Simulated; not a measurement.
# Bands of Si along high-symmetry lines under strain

Si in the cubic space group Fd3̄m, with a = 5.427 Å. An LDA calculation by the program (a plane-wave cutoff of 420 eV and 8 × 8 × 8 k-points). Changes of the cell edges count from the unstrained cell. Each panel has its zero at its own valence-band top.

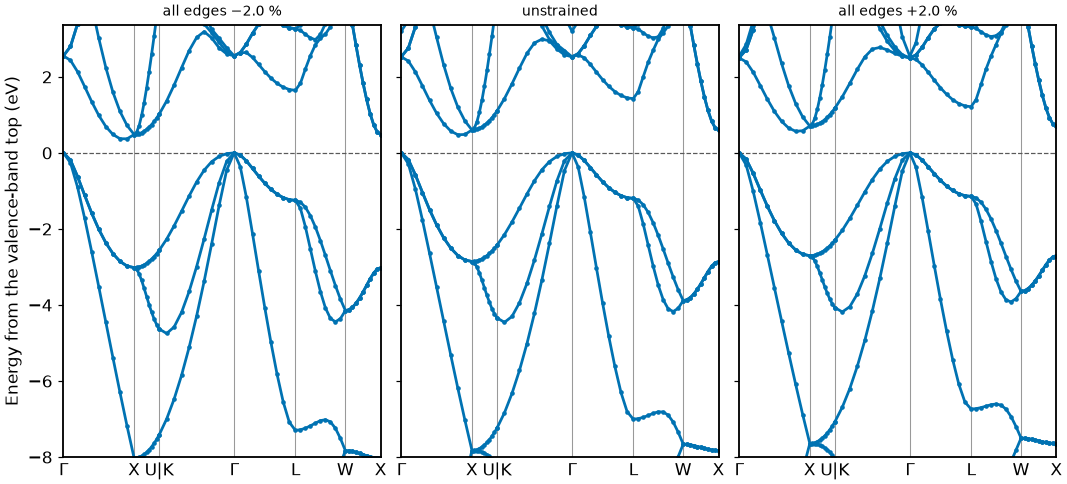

| cell | gap on the path (eV) | smallest vertical gap (eV) | valence top | conduction bottom |
| --- | --- | --- | --- | --- |
| all edges −2.0 % | 0.37 | 2.55 | Γ | between X and Γ (about 10 % of the way from X) |
| unstrained | 0.48 | 2.53 | Γ | between X and Γ (about 20 % of the way from X) |
| all edges +2.0 % | 0.57 | 2.36 | Γ | between X and Γ (about 20 % of the way from X) |

The gap on this path is largest at all edges +2.0 %, 0.57 eV, and smallest at all edges −2.0 %, 0.37 eV. Gaps from LDA tend to fall short of measured ones, often by a third or more.

The crystal structure behind this run, an ordinary form of Si, was measured under non-ambient conditions.

Measured cost of the runs behind these results (SCF and bands, LDA, Si, 2 atoms, k-mesh 8×8×8, cutoff 420 eV): 3 runs, 0.69 to 0.77 s each, on 20 threads of Arm Neoverse V2, shared host.
